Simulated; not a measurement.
# Which axis? Three views of LuCuTe₂

LuCuTe₂, trigonal, space group P3̄m1 (No. 164); a = 4.036 Å and c = 6.467 Å. The picture shows the structure after relaxing cell and atoms with PBEsol with D3(BJ) dispersion.

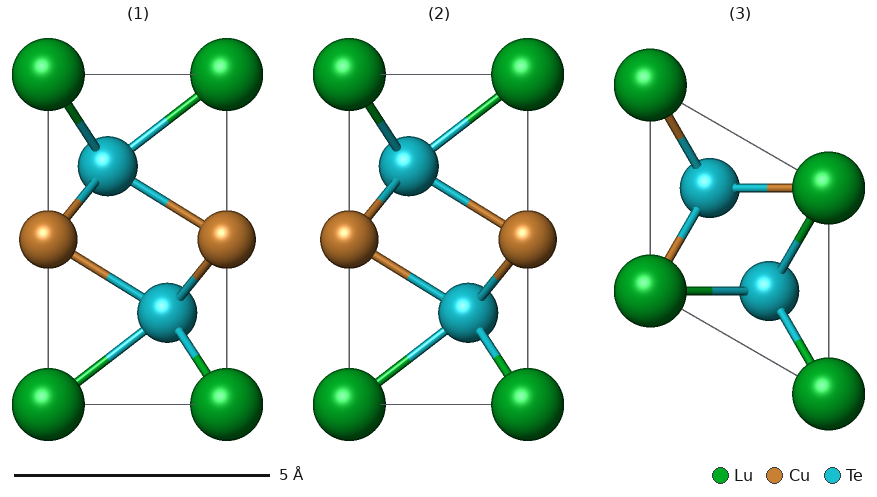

**Which panel looks down c?** Panel (3). Down c the outline of a hexagonal cell is a rhombus with angles of 60° and 120°, 4.04 Å on a side. The other two show rectangles of 3.49 by 6.47 Å, since a and b make an angle of 120° and so one of them is seen foreshortened.

Atoms that lie behind one another merge in such a view: the 14 balls drawn show at 8 places down a, 8 places down b and 6 places down c.

Whether LuCuTe₂ takes this structure at room conditions isn't tested here.

The run (cell relaxation, PBEsol+D3(BJ), LuCuTe2, 4 atoms, k-mesh 12×12×6, cutoff 420 eV) took 2.1 min on 2 threads of Arm Neoverse V2, shared host.
